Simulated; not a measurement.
# Magnetic order in a calculation of BaV₃O₈

BaV₃O₈ (space group P2₁/m, No. 11). Collinear spins, PBEsol+U. Arrows show the moments; their direction in space is only a way to draw them. Other atoms are drawn small. Thin lines mark a cell that repeats in the calculation.

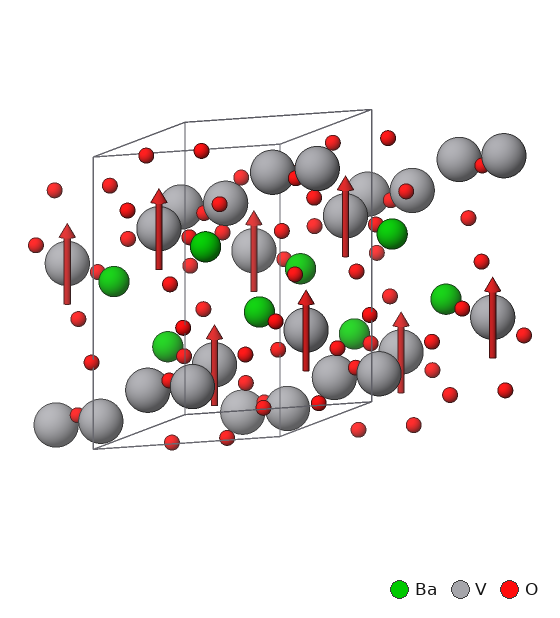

Two of the six V atoms in this cell carry 0.68 μB each, as the program attributes them to the atoms. All V moments point the same way: the order is ferromagnetic. One run doesn't tell whether another order has a lower energy.

Measured cost: 3.4 s on 1 × NVIDIA GB200 with 32 threads of Arm Neoverse V2, shared host (SCF, PBEsol+U, spin-polarised, BaV3O8, 24 atoms, k-mesh 4×4×4, cutoff 420 eV).
